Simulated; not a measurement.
# Magnetic order in a calculation of GdBr₃

GdBr₃, monoclinic, space group C2/m (No. 12). Collinear spins, PBEsol+U. Red arrows stand for moments up, blue ones for moments down; the arrows' direction in space is only a way to draw them. Other atoms are drawn small. Thin lines mark a cell that repeats in the calculation.

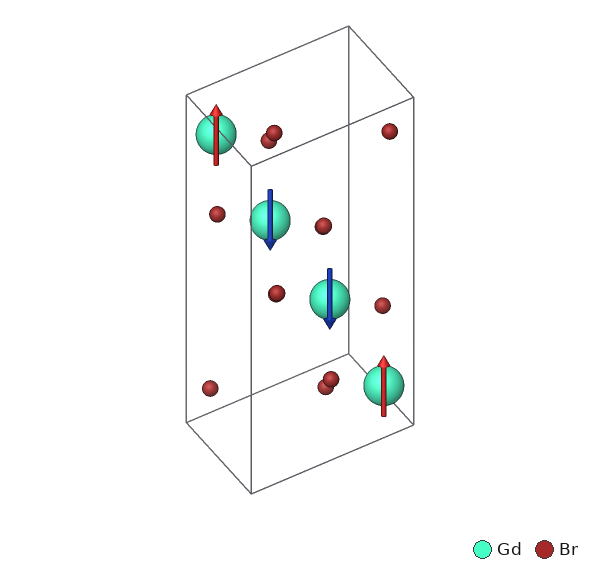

The Gd atoms carry 6.95 μB each, as the program attributes them to the atoms. Counted once each, as many moments point up as down, so the order is antiferromagnetic. Seen from any one Gd atom, of the 3 Gd at 4.17 Å, 2 are parallel and 1 antiparallel; of the 4 Gd at 6.84 Å, 3 are parallel and 1 antiparallel. One run doesn't tell whether another order has a lower energy.

Measured cost: 2.3 min on 4 threads of Arm Neoverse V2, shared host (SCF, PBEsol+U, spin-polarised, GdBr3, 16 atoms, k-mesh 6×3×6, cutoff 420 eV).
